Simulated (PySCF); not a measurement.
**C4H6O2S: NMR shifts**

Aim: predict the NMR shifts of C4H6O2S (`C=CS(=O)(=O)C=C`).

The runs use PySCF 2.14.0, with density-fitted response routines of our own; the level of theory stands in each step. All values are computed, except where a source is named. Atoms count from 0, in the outputs and in this text.

### 1 Starting geometry

13 atoms, charge 0, multiplicity 1; geometry from: GFN2-xTB.

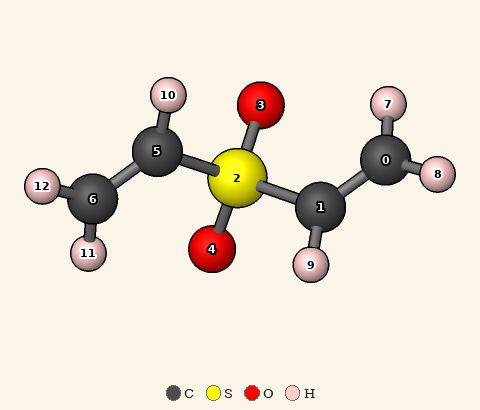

As it starts; carbon dark grey, sulfur yellow, oxygen red, hydrogen pink, atoms numbered.

### 2 Shielding tensors: PBE0/pcSseg-1

The job: settings as JSON, then the geometry in Å.

```
{"job": {"kind": "nmr", "xc": "PBE0", "basis": "pcSseg-1"}, "charge": 0, "multiplicity": 1}
C     -2.406108     0.232138     0.354644
C     -1.224513     0.727066     0.064294
S      0.003139    -0.305231    -0.751588
O     -0.598295    -1.571193    -1.073823
O      0.610696     0.458705    -1.807832
C      1.221989    -0.566873     0.546676
C      2.402514     0.002021     0.456201
H     -2.624529    -0.791236     0.094302
H     -3.184518     0.801485     0.836813
H     -0.891615     1.732002     0.253193
H      0.886468    -1.215048     1.336589
H      2.623189     0.616644    -0.402032
H      3.177195    -0.119994     1.196243
```

Method: GIAO PBE0/pcSseg-1 NMR shielding, non-relativistic, gas phase.

What will the session give for the following? 13C shifts against TMS (PBE0/pcSseg-1, means over atoms taken as alike); 1H shifts against TMS (PBE0/pcSseg-1, means over atoms taken as alike); 33S shifts against CS2 (PBE0/pcSseg-1); 17O shifts against H2O (PBE0/pcSseg-1, means over atoms taken as alike). Wanted: 13C shifts against TMS; 1H shifts against TMS; 33S shifts against CS2; 17O shifts against H2O.

As calculated:

| quantity | value |
| --- | --- |
| 13C shifts against TMS (PBE0/pcSseg-1, means over atoms taken as alike) | 150.1, 135.6 ppm |
| 1H shifts against TMS (PBE0/pcSseg-1, means over atoms taken as alike) | 6.67, 6.46, 6.40 ppm |
| 33S shifts against CS2 (PBE0/pcSseg-1) | 285 ppm |
| 17O shifts against H2O (PBE0/pcSseg-1, means over atoms taken as alike) | 183.2 ppm |
| measured, and computed on the same scale | H9 δ 6.67, 6.40 ppm |

The most deshielded carbon is C1, C5 (mean) (alkene CH), at 150.1 ppm: as expected for a trigonal carbon in a double bond. At PBE0/pcSseg-1: The widest tensor belongs to S2: span 327 ppm, with a paramagnetic part of -834 ppm. The one measured 1H shift is missed by -0.27 ppm (computed less measured, unscaled). Vibration, temperature and solvent are missing from the calculation, and it holds one conformer, so part of the miss against the measured shifts is not the functional's.

**Sources of the measured values.**

From Pretsch, Buehlmann, Badertscher, Structure Determination of Organic Compounds, 4th ed. (2009), for a solution: 1H shift of H9, H10 against TMS 6.67 ppm.

Time and hardware: the PBE0/pcSseg-1 NMR shielding run behind this (13 atoms in its input) took 26 s (wall time) on one thread (processor not recorded).
